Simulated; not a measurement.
# The vacancy V_H in AlH3 (R-3c) at charge −1

How does the lattice of AlH3 (R-3c) respond to V_H at charge −1, and which states lie at the filling edge? The model is a cell of 64 host atoms with 1 H taken out.

Main program and level: unnamed code; plane-wave PAW DFT, r2SCAN; relaxation and single points of a defect supercell at fixed charge in a uniform background.

## (1) Starting point

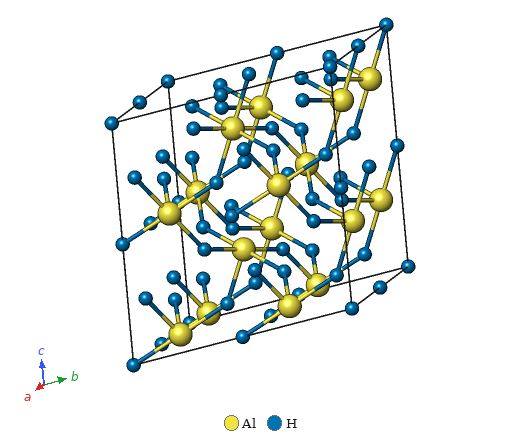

Start, viewed slightly off an axis; aluminium yellow, hydrogen blue. Bonds to atoms that aren't drawn are left out. Some periodic images of atoms are drawn too.

The cell holds 63 atoms: 16 Al and 47 H. Cell: a = 9.364 Å, b = 9.364 Å, c = 9.364 Å, α = 56.5°, β = 56.5°, γ = 56.5°. It derives from AlH3 (space group R-3c). Nearest the centre at fractional (0.375, 0.561, 0.689): Al57 at 1.71 Å, Al25 at 1.71 Å, H28 at 2.41 Å, H23 at 2.41 Å, H30 at 2.41 Å, H13 at 2.41 Å, H55 at 2.42 Å, H27 at 2.42 Å. The cell carries charge −1.

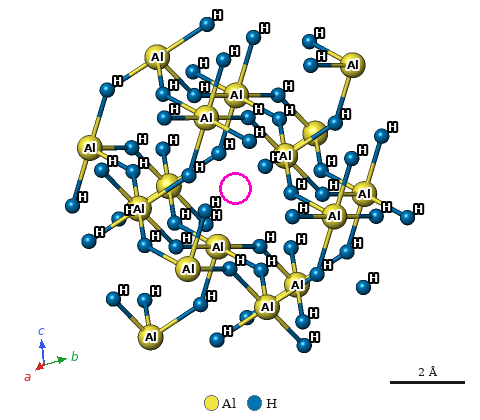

The atoms within 5 Å of the centre. A ring marks the centre wherever it is empty. Bonds to atoms that aren't drawn are left out.

Known beforehand: the electronic dielectric constant, (4.62, 4.62, 4.82), and the static one, (11.29, 11.29, 13.67), computed on the host (DFPT, PBEsol).

The cell's shortest repeat is 8.9 Å.

## (2) Relaxing the atoms, r2SCAN

Each atom starts 0.05 Å or so off its site in a random direction: a symmetric start keeps its symmetry, and would miss off-centre moves and Jahn–Teller distortions. Forces are taken at the zone centre alone. The cell holds 1 electron more than the neutral one, with a uniform background that keeps it neutral on the whole.

qm1.relax/input.yaml

```yaml
crystal:
  lattice:
    - [4.43282731, 2.55929407, 7.84086129]
    - [-4.43282731, 2.55929407, 7.84086129]
    - [0.0, -5.11858805, 7.84086132]
  atoms:
    - { symbol: Al, position: [0.25, 0.25, 0.25] }
    - { symbol: Al, position: [0.0, 0.0, 0.0] }
    - { symbol: H, position: [0.18866411, 0.375, 0.06133589] }
    - { symbol: H, position: [0.375, 0.06133589, 0.18866411] }
    - { symbol: H, position: [0.43866411, 0.31133589, 0.125] }
    - { symbol: H, position: [0.125, 0.43866411, 0.31133589] }
    - { symbol: H, position: [0.31133589, 0.125, 0.43866411] }
    - { symbol: H, position: [0.06133589, 0.18866411, 0.375] }
    - { symbol: Al, position: [0.25, 0.25, 0.75] }
    - { symbol: Al, position: [0.0, 0.0, 0.5] }
    - { symbol: H, position: [0.18866411, 0.375, 0.56133589] }
    - { symbol: H, position: [0.375, 0.06133589, 0.68866411] }
    - { symbol: H, position: [0.43866411, 0.31133589, 0.625] }
    - { symbol: H, position: [0.125, 0.43866411, 0.81133589] }
    - { symbol: H, position: [0.31133589, 0.125, 0.93866411] }
    - { symbol: H, position: [0.06133589, 0.18866411, 0.875] }
    - { symbol: Al, position: [0.25, 0.75, 0.25] }
    - { symbol: Al, position: [0.0, 0.5, 0.0] }
    - { symbol: H, position: [0.18866411, 0.875, 0.06133589] }
    - { symbol: H, position: [0.375, 0.56133589, 0.18866411] }
    - { symbol: H, position: [0.43866411, 0.81133589, 0.125] }
    - { symbol: H, position: [0.125, 0.93866411, 0.31133589] }
    - { symbol: H, position: [0.31133589, 0.625, 0.43866411] }
    - { symbol: H, position: [0.06133589, 0.68866411, 0.375] }
    - { symbol: Al, position: [0.25, 0.75, 0.75] }
    - { symbol: Al, position: [0.0, 0.5, 0.5] }
    - { symbol: H, position: [0.18866411, 0.875, 0.56133589] }
    - { symbol: H, position: [0.43866411, 0.81133589, 0.625] }
    - { symbol: H, position: [0.125, 0.93866411, 0.81133589] }
    - { symbol: H, position: [0.31133589, 0.625, 0.93866411] }
    - { symbol: H, position: [0.06133589, 0.68866411, 0.875] }
    - { symbol: Al, position: [0.75, 0.25, 0.25] }
    - { symbol: Al, position: [0.5, 0.0, 0.0] }
    - { symbol: H, position: [0.68866411, 0.375, 0.06133589] }
    - { symbol: H, position: [0.875, 0.06133589, 0.18866411] }
    - { symbol: H, position: [0.93866411, 0.31133589, 0.125] }
    - { symbol: H, position: [0.625, 0.43866411, 0.31133589] }
    - { symbol: H, position: [0.81133589, 0.125, 0.43866411] }
    - { symbol: H, position: [0.56133589, 0.18866411, 0.375] }
    - { symbol: Al, position: [0.75, 0.25, 0.75] }
    - { symbol: Al, position: [0.5, 0.0, 0.5] }
    - { symbol: H, position: [0.68866411, 0.375, 0.56133589] }
    - { symbol: H, position: [0.875, 0.06133589, 0.68866411] }
    - { symbol: H, position: [0.93866411, 0.31133589, 0.625] }
    - { symbol: H, position: [0.625, 0.43866411, 0.81133589] }
    - { symbol: H, position: [0.81133589, 0.125, 0.93866411] }
    - { symbol: H, position: [0.56133589, 0.18866411, 0.875] }
    - { symbol: Al, position: [0.75, 0.75, 0.25] }
    - { symbol: Al, position: [0.5, 0.5, 0.0] }
    - { symbol: H, position: [0.68866411, 0.875, 0.06133589] }
    - { symbol: H, position: [0.875, 0.56133589, 0.18866411] }
    - { symbol: H, position: [0.93866411, 0.81133589, 0.125] }
    - { symbol: H, position: [0.625, 0.93866411, 0.31133589] }
    - { symbol: H, position: [0.81133589, 0.625, 0.43866411] }
    - { symbol: H, position: [0.56133589, 0.68866411, 0.375] }
    - { symbol: Al, position: [0.75, 0.75, 0.75] }
    - { symbol: Al, position: [0.5, 0.5, 0.5] }
    - { symbol: H, position: [0.68866411, 0.875, 0.56133589] }
    - { symbol: H, position: [0.875, 0.56133589, 0.68866411] }
    - { symbol: H, position: [0.93866411, 0.81133589, 0.625] }
    - { symbol: H, position: [0.625, 0.93866411, 0.81133589] }
    - { symbol: H, position: [0.81133589, 0.625, 0.93866411] }
    - { symbol: H, position: [0.56133589, 0.68866411, 0.875] }
  host:
    repeats: [2, 2, 2]
    atoms:
      - { symbol: Al, position: [0.5, 0.5, 0.5] }
      - { symbol: Al, position: [0.0, 0.0, 0.0] }
      # ... 6 more atoms of the perfect host
total_charge: -1
basis:
  ecutwfc: 500
  xc_grid: 2
hamiltonian:
  xc: r2scan
kpoints:
  mp_grid: { grid: [1, 1, 1] }
scf:
  occupations: { method: fixed }
  max_iter: 80
output:
  forces: true
  charged_corrections:
    epsilon: [4.62, 4.62, 4.82]
    static_epsilon: [11.29, 11.29, 13.67]
    defect_position: [0.375, 0.55869, 0.69131]
relax:
  f_tol: 0.03
  max_steps: 80
  random_displacement: { amplitude: 0.05, seed: 4256 }
checkpoint:
  write: "../qm1.relax.run"
  compress: false
  write_wavefunctions: true
  write_every: 100000
```

On the command line:

```sh
dft run input.yaml --threads 2 --pin off --max-ram 3768MiB --backend cpu --events-out ev --progress --plain --runs-dir out
```

Numbers of over 12 decimals in the logs are rounded to 6 here.

The log of the run:

```text
[... repeated set-up lines and file paths are left out, and long positions are rounded to six places ...]
Engine: dft, aarch64-unknown-linux-gnu
Pseudopotentials: kind: paw
Pseudopotential: Al, paw, valence charge 3, recommended cutoff 500 eV (meta_gga), Al.paw
Pseudopotential: H, paw, valence charge 1, recommended cutoff 500 eV (meta_gga), H.paw
Functional definition: r2SCAN
  parameter k0 = 0.174
  parameter k1 = 0.065
  parameter a1 = 4.9479
  exchange = r2scan_x(k0 = k0, k1 = k1, a1 = a1)
  correlation = r2scan_c
Crystal: 63 atoms, lattice volume = 533.723 Å³
Basis set: ecut = 500 eV, 13541 PW (Γ), exchange–correlation on 144×144×144 points (8 copies of the dense FFT grid, shifted against one another)
Bands: 111, of which v1, the nominal top of the filled ones, is band 48 counted from 1 (47 counted from 0)
Symmetry: 1 space group operations
k-points: 1
Non-local potential: Al, projectors of the file, l = 0: 2, l = 1: 2, l = 2: 1
Non-local potential: H, projectors of the file, l = 0: 2, l = 1: 1
PAW form: soft (Blöchl's): semilocal exchange-correlation on the pseudo side does not see the compensation charge
PAW frozen core: Al, regenerated for the run's functional (the file was generated under x = pbe(κ = 0.804, μ = 0.219515), c = pbe(β = 0.066725))
PAW one-centre angular grid: Al, 302 points (default); XC on 160 Gauss nodes
PAW one-centre angular grid: H, 302 points (default); XC on 160 Gauss nodes
Initial density: superposition of atomic densities (neutral atoms scaled as one to the charged cell's electrons: chi_scale 0, normalization atom), corrected by the library's trained network
Initial wavefunctions: pseudopotential atomic-orbital guess
Functional: x = r2scan, c = r2scan; τ floored in thin density (d = 2e-4 eV/Å³)
SCF iter   1: F=—  HF=-9392.485378 eV  |F-HF|=—  |Δ(HF+E_count)|=         —  Δρ=9.32e-3  dr2=1.82e0  dr2_τ=2.75e-1  ethr=1.77e-3  ⟨swp⟩=5.0  Hψ=381  notcnv=0  defer=56
preconditioner: auto → Resta (q_TF=auto, 2.050 Å⁻¹)  ε∞=2.6  [insulator: Δε(μ)=0.170 eV  Ē_g=12.378 eV  n_scr=70 (ndim 8)  ℏωp=15.7 eV  f_vac=0.000  ε∞_Penn≈2.6]
SCF iter   2: F=—  HF=-9392.835469 eV  |F-HF|=—  |Δ(HF+E_count)|=   3.50e-1  Δρ=9.66e-3  dr2=2.70e0  dr2_τ=5.99e-3  ethr=1.77e-3  ⟨swp⟩=3.0  Hψ=173  notcnv=0  defer=56
SCF iter   3: F=—  HF=-9392.536045 eV  |F-HF|=—  |Δ(HF+E_count)|=   2.99e-1  Δρ=4.27e-3  dr2=1.79e-1  dr2_τ=4.36e-4  ethr=1.77e-3  ⟨swp⟩=2.0  Hψ=57  notcnv=0  defer=57
SCF iter   4: F=—  HF=-9392.523026 eV  |F-HF|=—  |Δ(HF+E_count)|=   1.30e-2  Δρ=1.77e-3  dr2=3.46e-2  dr2_τ=1.64e-4  ethr=1.87e-4  ⟨swp⟩=3.0  Hψ=94  notcnv=0  defer=61
SCF iter   5: F=—  HF=-9392.531532 eV  |F-HF|=—  |Δ(HF+E_count)|=   8.51e-3  Δρ=4.60e-3  dr2=5.20e-1  dr2_τ=4.27e-4  ethr=3.60e-5  ⟨swp⟩=2.0  Hψ=58  notcnv=0  defer=61  recentre
SCF iter   6: F=—  HF=-9392.589894 eV  |F-HF|=—  |Δ(HF+E_count)|=   5.84e-2  Δρ=7.81e-3  dr2=1.44e0  dr2_τ=1.20e-3  ethr=3.60e-5  ⟨swp⟩=2.0  Hψ=85  notcnv=0  defer=61
SCF iter   7: F=—  HF=-9392.538779 eV  |F-HF|=—  |Δ(HF+E_count)|=   5.11e-2  Δρ=5.27e-3  dr2=6.87e-1  dr2_τ=5.67e-4  ethr=3.60e-5  ⟨swp⟩=2.0  Hψ=121  notcnv=0  defer=61
SCF iter   8: F=—  HF=-9392.538054 eV  |F-HF|=—  |Δ(HF+E_count)|=   7.26e-4  Δρ=5.58e-3  dr2=7.65e-1  dr2_τ=6.26e-4  ethr=3.60e-5  ⟨swp⟩=2.0  Hψ=58  notcnv=0  defer=60
SCF iter   9: F=—  HF=-9392.523490 eV  |F-HF|=—  |Δ(HF+E_count)|=   1.46e-2  Δρ=9.87e-4  dr2=1.92e-2  dr2_τ=2.29e-4  ethr=3.60e-5  ⟨swp⟩=2.0  Hψ=58  notcnv=0  defer=60
SCF iter  10: F=—  HF=-9392.524975 eV  |F-HF|=—  |Δ(HF+E_count)|=   1.49e-3  Δρ=6.45e-4  dr2=5.10e-3  dr2_τ=5.65e-6  ethr=2.00e-5  ⟨swp⟩=2.0  Hψ=58  notcnv=0  defer=60
SCF iter  11: F=—  HF=-9392.525358 eV  |F-HF|=—  |Δ(HF+E_count)|=   3.83e-4  Δρ=1.46e-3  dr2=5.08e-2  dr2_τ=4.12e-5  ethr=5.31e-6  ⟨swp⟩=1.0  Hψ=55  notcnv=0  defer=61  recentre
SCF iter  12: F=—  HF=-9392.524744 eV  |F-HF|=—  |Δ(HF+E_count)|=   6.14e-4  Δρ=8.82e-4  dr2=1.70e-2  dr2_τ=1.38e-5  ethr=5.31e-6  ⟨swp⟩=1.0  Hψ=55  notcnv=0  defer=61
SCF iter  13: F=—  HF=-9392.524229 eV  |F-HF|=—  |Δ(HF+E_count)|=   5.15e-4  Δρ=3.35e-4  dr2=1.82e-3  dr2_τ=1.19e-6  ethr=5.31e-6  ⟨swp⟩=2.0  Hψ=56  notcnv=0  defer=61
SCF iter  14: F=—  HF=-9392.524107 eV  |F-HF|=—  |Δ(HF+E_count)|=   1.22e-4  Δρ=2.63e-4  dr2=1.53e-3  dr2_τ=1.15e-6  ethr=1.90e-6  ⟨swp⟩=1.0  Hψ=111  notcnv=0  defer=61
SCF iter  15: F=—  HF=-9392.524053 eV  |F-HF|=—  |Δ(HF+E_count)|=   5.42e-5  Δρ=4.97e-5  dr2=5.25e-5  dr2_τ=6.06e-8  ethr=1.59e-6  ⟨swp⟩=2.0  Hψ=56  notcnv=0  defer=61
SCF iter  16: F=-9392.524043 eV  HF=-9392.524053 eV  |F-HF|=1.03e-5  |Δ(HF+E_count)|=   3.75e-7  Δρ=2.53e-5  dr2=1.48e-5  dr2_τ=1.67e-8  ethr=2.34e-8  ⟨swp⟩=4.0  Hψ=251  notcnv=0
SCF 1 converged in 16 iterations: F = -9392.524043 eV  dr2 = 1.48e-5
  greatest PAW one-centre occupation: 0.441 electrons in one spin orbital (limit 2), on the Al atom at site 24 (counted from 0), in its partial waves of l = 0
relax step   1: F+E_penalty+E_count = -9392.52404285 eV  Δ(F+E_penalty+E_count) = +0.000e0 eV  max|allowed force component| = 1.057e0 eV/Å  Δτ_max = 0.0000 Å  (16 SCF iters, dr2 threshold 2.25e-5 eV, accepted)
[... the SCF cycles and remarks between the steps are left out from here to the last step ...]
relax step   2: F+E_penalty+E_count = -9393.20612375 eV  Δ(F+E_penalty+E_count) = -6.821e-1 eV  max|allowed force component| = 5.497e-1 eV/Å  Δτ_max = 0.1617 Å  (7 SCF iters, dr2 threshold 6.98e-5 eV, accepted)
relax step   3: F+E_penalty+E_count = -9393.43297654 eV  Δ(F+E_penalty+E_count) = -2.269e-1 eV  max|allowed force component| = 6.303e-1 eV/Å  Δτ_max = 0.0825 Å  (6 SCF iters, dr2 threshold 1.89e-5 eV, accepted)
relax step   4: F+E_penalty+E_count = -9393.63113668 eV  Δ(F+E_penalty+E_count) = -1.982e-1 eV  max|allowed force component| = 5.708e-1 eV/Å  Δτ_max = 0.1953 Å  (5 SCF iters, dr2 threshold 1.00e-4 eV, accepted)
relax step   5: F+E_penalty+E_count = -9393.74918940 eV  Δ(F+E_penalty+E_count) = -1.181e-1 eV  max|allowed force component| = 2.848e-1 eV/Å  Δτ_max = 0.0810 Å  (4 SCF iters, dr2 threshold 1.00e-4 eV, accepted)
relax step   6: F+E_penalty+E_count = -9393.76565231 eV  Δ(F+E_penalty+E_count) = -1.646e-2 eV  max|allowed force component| = 3.585e-1 eV/Å  Δτ_max = 0.1246 Å  (5 SCF iters, dr2 threshold 2.02e-5 eV, accepted)
relax step   7: F+E_penalty+E_count = -9393.80027835 eV  Δ(F+E_penalty+E_count) = -3.463e-2 eV  max|allowed force component| = 1.029e-1 eV/Å  Δτ_max = 0.0824 Å  (5 SCF iters, dr2 threshold 3.20e-5 eV, accepted)
SCF iter   1: F=—  HF=-9393.813618 eV  |F-HF|=—  |Δ(HF+E_count)|=         —  Δρ=2.52e-3  dr2=2.63e-2  dr2_τ=1.26e-3  ethr=3.18e-4  ⟨swp⟩=4.0  Hψ=208  notcnv=0  defer=56
SCF iter   2: F=—  HF=-9393.809519 eV  |F-HF|=—  |Δ(HF+E_count)|=   4.10e-3  Δρ=1.36e-3  dr2=6.86e-3  dr2_τ=7.34e-5  ethr=2.73e-5  ⟨swp⟩=2.0  Hψ=121  notcnv=0  defer=61
SCF iter   3: F=—  HF=-9393.808975 eV  |F-HF|=—  |Δ(HF+E_count)|=   5.44e-4  Δρ=9.54e-5  dr2=4.81e-5  dr2_τ=7.87e-7  ethr=7.15e-6  ⟨swp⟩=3.0  Hψ=95  notcnv=0  defer=61
SCF iter   4: F=—  HF=-9393.809103 eV  |F-HF|=—  |Δ(HF+E_count)|=   1.28e-4  Δρ=2.28e-5  dr2=2.36e-6  dr2_τ=5.31e-8  ethr=5.01e-8  ⟨swp⟩=2.0  Hψ=102  notcnv=0  defer=56
SCF iter   5: F=-9393.809106 eV  HF=-9393.809106 eV  |F-HF|=5.31e-8  |Δ(HF+E_count)|=   2.95e-6  Δρ=3.55e-6  dr2=4.73e-8  dr2_τ=1.55e-9  ethr=1.04e-10  ⟨swp⟩=3.0  Hψ=296  notcnv=0
SCF 8 converged in 5 iterations: F = -9393.809106 eV  dr2 = 4.73e-8
relax step   8: F+E_penalty+E_count = -9393.80910598 eV  Δ(F+E_penalty+E_count) = -8.828e-3 eV  max|allowed force component| = 2.707e-2 eV/Å  Δτ_max = 0.0405 Å  (5 SCF iters, accepted)
NSCF: frozen V_eff on 1 k-points
the band table was solved once a step of the walk had ended and its energy, with any forces and stress, was formed, with the checks that follow a solve (787 applications of the Hamiltonian). They found nothing against the state; [...]
iter 1 solved again at ethr=4.93e-11 eV; its pass at ethr=3.10e-3 eV (dr2=4.73e-8 eV) is discarded
SCF iter   1: F=—  HF=-9393.809106 eV  |F-HF|=—  |Δ(HF+E_count)|=         —  Δρ=3.55e-6  dr2=4.73e-8  dr2_τ=1.55e-9  ethr=4.93e-11  ⟨swp⟩=1.0  Hψ=310  notcnv=0
SCF iter   2: F=-9393.809106 eV  HF=-9393.809106 eV  |F-HF|=2.20e-8  |Δ(HF+E_count)|=   3.92e-8  Δρ=2.08e-6  dr2=1.60e-8  dr2_τ=4.21e-10  ethr=4.93e-11  ⟨swp⟩=3.0  Hψ=210  notcnv=0
SCF 9 converged in 2 iterations: F = -9393.809106 eV  dr2 = 1.60e-8
NSCF: frozen V_eff on 1 k-points
the band table was solved once a step of the walk had ended and its energy, with any forces and stress, was formed, with the checks that follow a solve (462 applications of the Hamiltonian). They found nothing against the state; [...]
SCF converged after 2 iterations
Free energy (F): -9393.809106 eV
Harris-Foulkes:  -9393.809106 eV  (|F-HF|=2.20e-8)
Internal energy: -9393.809106 eV  (E = F + TS)
E sigma→0 (E₀):  -9393.809106 eV
Fermi energy:    2.886887 eV
--- Per-component energies (eV) ---
  E_band       = -216.370039
  E_kinetic    = 1074.117824
  E_local      = -724.194016  (includes V_loc(G=0)·N_el)
  E_nonlocal   = 214.850836
  E_hartree    = 191.408049
  E_xc         = -1038.782030
  E_vxc        = -1122.116608  (∫ρ·V_xc dr)
  E_paw        = -7594.949488  (= ΣΔE_a)
  E_vpaw       = -87.820653  (= ΣTr[D̂ρ^β])
  E_aug_tail   = -0.022582  (compensation charges beyond the density's cutoff)
  E_vtau       = 45.999067  (kinetic-family band-sum trace: ∫τ·v_τ [+ j·A + Jᵃ·Aᵃ] dr)
  E_ewald      = -1515.275971
  E_core_change = -0.961729  (= ΣΔE_core)
  E_smearing   = -0.000000  (= −TS)
  E_closure    = 0.000000  (closes the sum)
  E_deformation_potential = -10.194547  (in the stress; not in F)
  Σ components = -9393.809106   (vs F -9393.809106, Δ=0.00e0)
--- Forces (eV/Å), atoms counted from 1 ---
  atom   1  Al     0.00256766    -0.00510653     0.00703653
  atom   2  Al    -0.00652834     0.00189169    -0.00309411
  [... 10 atoms left out ...]
  atom  13  H      0.00093011    -0.00504589     0.00887766
  [... 9 atoms left out ...]
  atom  23  H      0.02022956    -0.02050679     0.00300999
  [... 1 atom left out ...]
  atom  25  Al    -0.01128576    -0.00233976     0.01249681
  [... 1 atom left out ...]
  atom  27  H     -0.00949770     0.00456321     0.02708629
  atom  28  H      0.00725136    -0.00088141    -0.01207987
  [... 1 atom left out ...]
  atom  30  H     -0.02260776     0.00369058    -0.02577981
  atom  31  H      0.00228997     0.00230941     0.00067442
  [... 10 atoms left out ...]
  atom  42  H     -0.00290263     0.00541345    -0.00264147
  [... 12 atoms left out ...]
  atom  55  H     -0.00081824     0.02017856     0.00434766
  [... 1 atom left out ...]
  atom  57  Al    -0.00134834     0.02484256    -0.02165683
  [... 6 atoms left out ...]
  max |Σ_I F_I| component: 3.50e-4 eV/Å
--- Charged-cell corrections in eV (Makov–Payne, q = -1.000 e, ε = [11.290, 11.290, 13.670]) ---
  F (periodic)     = -9393.809106  (uncorrected; the corrections below are reported, never added to it)
  E_corr1          = +0.213037  (monopole, q²α_M/2ε̄L, of the cell on which ε is isotropic)
  F Makov-Payne    = -9393.596068  (F + E_corr1; no measured alignment; for a localised charge, not one spread in a band: unchecked)
  no potential alignment in this run, which stands beside a crystal: run the host's input off dft write-host-input, and read the two finished runs by dft place-levels (neither reads a slab, a wire or a sheet, whose cell leaves a vacuum)
--- Band table (eV) ---
  k-point 0: bands = ["-8.0421", "-5.9044", "-5.8923", "-5.6834", [... 103 left out ...] "12.5547", "12.8241", "13.0943", "13.5744"]
--- Relaxed structure (8 steps of the walk, 8 accepted, 0 SCFs on fresh bases) ---
  F+E_penalty+E_count = -9393.80910598 eV   max|allowed force component| = 2.707e-2 eV/Å
  atoms:
    - { symbol: Al, position: [0.250017, 0.251493, 0.249433] }
    - { symbol: Al, position: [0.006538, -0.005085, -0.006211] }
    [... 10 atoms left out ...]
    - { symbol: H, position: [0.440484, 0.306458, 0.630758] }
    [... 9 atoms left out ...]
    - { symbol: H, position: [0.300150, 0.632418, 0.443223] }
    [... 1 atom left out ...]
    - { symbol: Al, position: [0.273003, 0.716400, 0.738676] }
    [... 1 atom left out ...]
    - { symbol: H, position: [0.192711, 0.878306, 0.550630] }
    - { symbol: H, position: [0.449627, 0.807682, 0.620020] }
    [... 1 atom left out ...]
    - { symbol: H, position: [0.310064, 0.619439, 0.944786] }
    - { symbol: H, position: [0.057913, 0.689385, 0.876632] }
    [... 10 atoms left out ...]
    - { symbol: H, position: [0.691753, 0.374078, 0.561618] }
    [... 12 atoms left out ...]
    - { symbol: H, position: [0.557298, 0.699306, 0.371492] }
    [... 1 atom left out ...]
    - { symbol: Al, position: [0.476818, 0.512232, 0.535017] }
    [... 6 atoms left out ...]
```

The job ended after 63 s (2 threads of Arm Neoverse V2, shared host; peak memory 0.77 GiB; 2.1 min of CPU time).

[end of part 1 of 2]

[Logs are printed without paths, hosts, clocks, repeated set-up lines and the standing remarks that a program may print on its own settings, such as how far it seeks lower states.]

[Hosts, paths, dates, database ids (printed as entryN), source tags and the programs' standing remarks are cut or masked in the printed files.]

[A defect's name tells the site on which it was built; relaxed atoms can leave that site.]

[For some hosts the program warned that the k-mesh of the response run may be too coarse for force constants and the static dielectric constant; such warnings are not shown here.]
